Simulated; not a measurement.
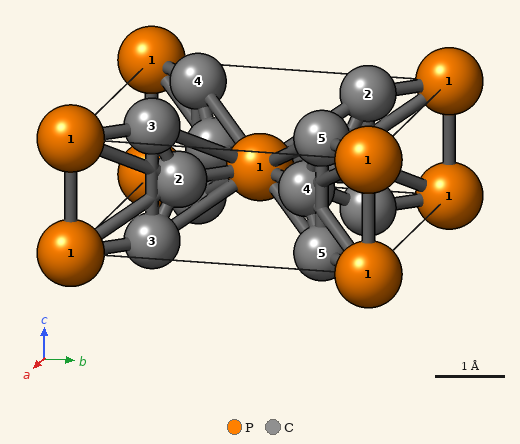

Fig. 1: The input geometry (ball-and-stick view of the cell 2 times as large as that of the calculation, set on its symmetry axes, seen slightly off an axis; atoms are numbered from 1 in the order of the input). An atom can appear more than once, as a periodic image.

## Run report: PC$_{4}$, single-point calculation

PC$_{4}$ (I4/mmm, 5 atoms in the cell), computed with DFT, PBE, plane waves, PAW, no spin polarisation.

The structure was made by a generator, so it may or may not be a known phase. Some settings of this run were made unusual or wrong on purpose. Figures and captions count atoms from 1; the log counts them from 0 in places.

### What the program printed
```
Engine: dft, x86_64-unknown-linux-gnu
Pseudopotentials: kind: paw
Pseudopotential: P, paw, valence charge 5, recommended cutoff 420 eV (normal), P.paw
Pseudopotential: C, paw, valence charge 4, recommended cutoff 420 eV (normal), C.paw
Functional definition: PBE
  parameter kappa = 0.804
  parameter beta = 0.06672455060314922
  exchange = pbe_x(kappa = kappa, mu = beta*pi^2/3)
  correlation = pbe_c(beta = beta)
Crystal: 5 atoms, lattice volume = 17.262 Å³
Basis set: ecut = 420 eV, 339 PW (Γ), exchange–correlation on 48×48×48 points (8 copies of the dense FFT grid, shifted against one another)
Bands: 16, of which v1, the nominal top of the filled ones, is band 11 counted from 1 (10 counted from 0)
Symmetry: 16 space group operations
Space group: I4/mmm (ITA 139), of the structure as read, at distance tolerance 2.6e-5 Å
k-points: 349 of 4096
Non-local potential: P, projectors of the file, l = 0: 2, l = 1: 2, l = 2: 2
Non-local potential: C, projectors of the file, l = 0: 2, l = 1: 2, l = 2: 1
PAW form: soft (Blöchl's): semilocal exchange-correlation on the pseudo side does not see the compensation charge
PAW one-centre angular grid: P, 110 points (default); XC on 64 Gauss nodes
PAW one-centre angular grid: C, 110 points (default); XC on 64 Gauss nodes
Initial density: superposition of atomic densities (neutral atoms: chi_scale 0, normalization atom), corrected by the library's trained network
Initial wavefunctions: pseudopotential atomic-orbital guess
Functional: x = pbe(κ = 0.804, μ = 0.2195149727645171), c = pbe(β = 0.06672455060314922)
SCF iter   1: F=—  HF=-1686.945572 eV  |F-HF|=—  |Δ(HF+E_count)|=         —  Δρ=2.55e-1  dr2=1.28e1  ethr=1.77e-3  ⟨swp⟩=9.1  Hψ=47127  notcnv=0
preconditioner: auto → none  [metal: Δε(μ)=0.003 eV  Ē_g=22.236 eV  σ=0.100 eV  W_gap=0.02  n_scr=8 (ndim 8)  ℏωp=41.0 eV  f_vac=0.000  D(μ)=0.77/eV (n_scr^D=8)  sad-step TF]
SCF iter   2: F=—  HF=-1683.694963 eV  |F-HF|=—  |Δ(HF+E_count)|=    3.25e0  Δρ=1.39e-1  dr2=4.02e0  ethr=1.77e-3  ⟨swp⟩=4.0  Hψ=16656  notcnv=0  defer=408
SCF iter   3: F=—  HF=-1682.280709 eV  |F-HF|=—  |Δ(HF+E_count)|=    1.41e0  Δρ=1.67e-2  dr2=1.85e-2  ethr=1.77e-3  ⟨swp⟩=4.2  Hψ=16601  notcnv=0  defer=418
SCF iter   4: F=—  HF=-1682.274970 eV  |F-HF|=—  |Δ(HF+E_count)|=   5.74e-3  Δρ=3.69e-3  dr2=1.37e-3  ethr=8.83e-5  ⟨swp⟩=2.7  Hψ=11288  notcnv=0  defer=390
SCF iter   5: F=—  HF=-1682.274477 eV  |F-HF|=—  |Δ(HF+E_count)|=   4.93e-4  Δρ=8.62e-4  dr2=7.11e-5  ethr=6.50e-6  ⟨swp⟩=2.2  Hψ=8225  notcnv=0  defer=390
SCF iter   6: F=—  HF=-1682.274420 eV  |F-HF|=—  |Δ(HF+E_count)|=   5.68e-5  Δρ=5.80e-5  dr2=5.41e-7  ethr=3.38e-7  ⟨swp⟩=2.6  Hψ=8877  notcnv=0  defer=390
SCF iter   7: F=-1682.274420 eV  HF=-1682.274420 eV  |F-HF|=2.00e-8  |Δ(HF+E_count)|=   1.31e-7  Δρ=1.57e-5  dr2=2.85e-8  ethr=4.76e-10  ⟨swp⟩=13.2  Hψ=40668  notcnv=0
SCF 1 converged in 7 iterations: F = -1682.274420 eV  dr2 = 2.85e-8
  greatest PAW one-centre occupation: 1.035 electrons in one spin orbital (limit 2), on the C atom at site 4 (counted from 0), in its partial waves of l = 1
```

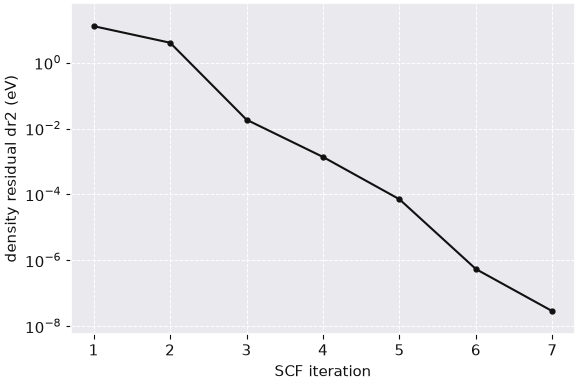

Fig. 2: Convergence of the self-consistent field: density residual dr2 against the SCF iteration. The residual falls at every step.

```
SCF converged after 7 iterations
Free energy (F): -1682.274420 eV
Harris-Foulkes:  -1682.274420 eV  (|F-HF|=2.00e-8)
Internal energy: -1682.271304 eV  (E = F + TS)
E sigma→0 (E₀):  -1682.272862 eV
Entropy (-TS):   -0.003116 eV (-0.623 meV/atom)
Fermi energy:    27.925733 eV
--- Per-component energies (eV) ---
  E_band       = 303.295749
  E_kinetic    = 666.125526
  E_local      = -480.573419  (includes V_loc(G=0)·N_el)
  E_nonlocal   = 231.366190
  E_hartree    = 160.711503
  E_xc         = -309.126852
  E_vxc        = -369.947021  (∫ρ·V_xc dr)
  E_paw        = -993.281301  (= ΣΔE_a)
  E_vpaw       = -65.097393  (= ΣTr[D̂ρ^β])
  E_aug_tail   = 0.000056  (compensation charges beyond the density's cutoff)
  E_ewald      = -957.493007
  E_smearing   = -0.003116  (= −TS)
  E_closure    = 0.000000  (closes the sum)
  Σ components = -1682.274420   (vs F -1682.274420, Δ=0.00e0)
--- Forces (eV/Å), atoms counted from 1 ---
  atom   1  P     -0.00000000     0.00000000     0.00000000
  atom   2  C    -17.39724113    17.39724113    -0.00000000
  atom   3  C     17.39724113   -17.39724113    -0.00000000
  atom   4  C    -17.39724113   -17.39724113     0.00000000
  atom   5  C     17.39724113    17.39724113     0.00000000
  max |Σ_I F_I| component: 3.55e-15 eV/Å
--- Stress (GPa, compression-positive) ---
     1185.278864       0.000000       0.000000
        0.000000    1185.278864       0.000000
       -0.000000      -0.000000    2519.053244
  P = ⅓ Tr σ = 1629.8703 GPa (16298.703 kbar)
--- Band table (eV; the first three rows and the last of 349) ---
  k-point 0: bands = ["-3.2566", "5.9665", "6.5910", "6.5910", "15.3376", "16.9516", "16.9516", "20.7686", "20.7686", "25.3089", "30.4956", "32.6833", "35.2121", "45.3939", "46.5619", "46.5619"]
  k-point 1: bands = ["-3.2183", "5.4144", "6.6280", "7.0726", "15.3944", "16.7277", "16.9894", "20.7684", "20.7697", "25.6311", "30.6164", "32.5030", "35.1724", "45.4516", "46.4056", "46.7413"]
  k-point 2: bands = ["-3.1043", "4.6002", "6.7369", "7.6841", "15.4724", "16.1453", "17.1943", "20.7669", "20.7721", "26.5037", "30.9522", "31.9569", "35.1135", "45.6230", "45.8996", "47.2301"]
  k-point 348: bands = ["0.5843", "1.6718", "1.6718", "7.9938", "16.0225", "19.5335", "20.1929", "21.4354", "23.0345", "23.0345", "29.2971", "38.7500", "38.7500", "38.8466", "45.7188", "47.7952"]
```

This output came from the following input.

### The input
```yaml
crystal:
  lattice:
    - [-2.23923413, 2.23923413, 0.86066423]
    - [2.23923413, -2.23923413, 0.86066423]
    - [2.23923413, 2.23923413, -0.86066423]
  atoms:
    - { symbol: P, position: [0.0, 0.0, 0.0] }
    - { symbol: C, position: [0.7853488731, 0.2146511269, 0.0] }
    - { symbol: C, position: [0.2146511269, 0.7853488731, 0.0] }
    - { symbol: C, position: [0.2146511269, 0.2146511269, 0.4293022538] }
    - { symbol: C, position: [0.7853488731, 0.7853488731, 0.5706977462] }
basis:
  ecutwfc: 420
kpoints:
  mp_grid: { grid: [16, 16, 16] }
hamiltonian:
  xc: pbe
scf:
  occupations: { method: gaussian, width: 0.1 }
  max_iter: 60
output:
  forces: true
  eigenvalues: true
  stress: true
```

Run as:
```bash
dft run input.yaml --threads 1 --pin off --max-ram 2560MiB --backend cpu --events-out ev --progress --plain --runs-dir out
```

### What the run reported

- outcome: converged
- space group (tolerance 0.01 Å): I4/mmm (139)
- electrons treated: 21
- free energy: −1682.2744 eV
- Fermi energy: 27.926 eV
- gap on the k-point mesh: none (metallic)
- pressure: 1629.87 GPa
- largest force (length of the vector): 24.603 eV/Å
- hardware: 1 thread of Intel Xeon @ 2.50GHz (Skylake/Cascade Lake), 189 GiB of memory available, shared host
- wall time: 21 s
- peak memory: 0.38 GiB

### What went wrong

The input was spoiled on purpose: a lattice far too small (`crystal.lattice`). The atoms are squeezed together and the pressure is enormous. The program still converged, but the numbers can't be taken as results for the intended system.
